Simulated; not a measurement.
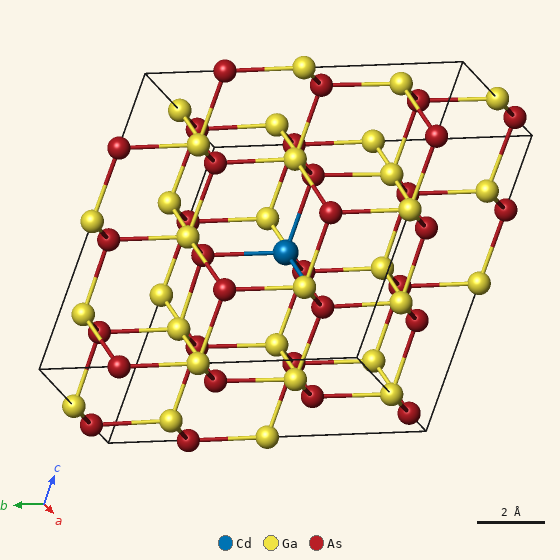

A ball-and-stick rendering, viewed from a general direction. The supercell is drawn as a box. The host is GaAs, in a cell of 32 sites, and the cell is neutral.

Question: Identify the point defect.

Answer: Cadmium on a gallium site (a substitutional impurity). It is bonded to four As in a tetrahedral arrangement at about 2.5 Å.

Level of theory and settings: DFT LDA, scalar-relativistic, plane waves, PAW, an energy cutoff of 420 eV, a 3×3×3 k-point grid, Gaussian smearing of 0.02 eV, collinear spins.

Question: Is the defect spin-polarised?

Answer: No net moment in this solution; with an odd number of electrons that comes from partly filled bands.

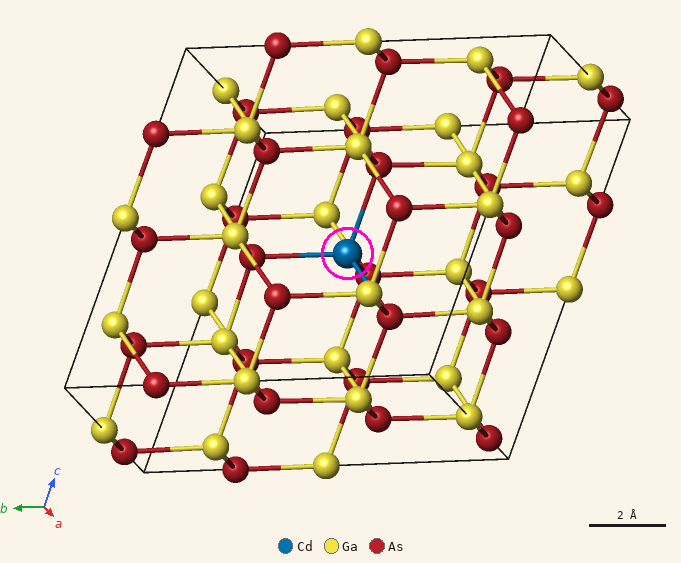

The same cell with a ring at the defect's site.

The atoms were relaxed in the host's cell with DFT LDA, scalar-relativistic, plane waves, PAW.

The LDA relaxation behind this (32 atoms in its input) took 29 min of wall time on 4 threads of Arm Neoverse V1, with a peak memory of 6 GiB. The machine was shared, so the time is rough. The program was a development build.
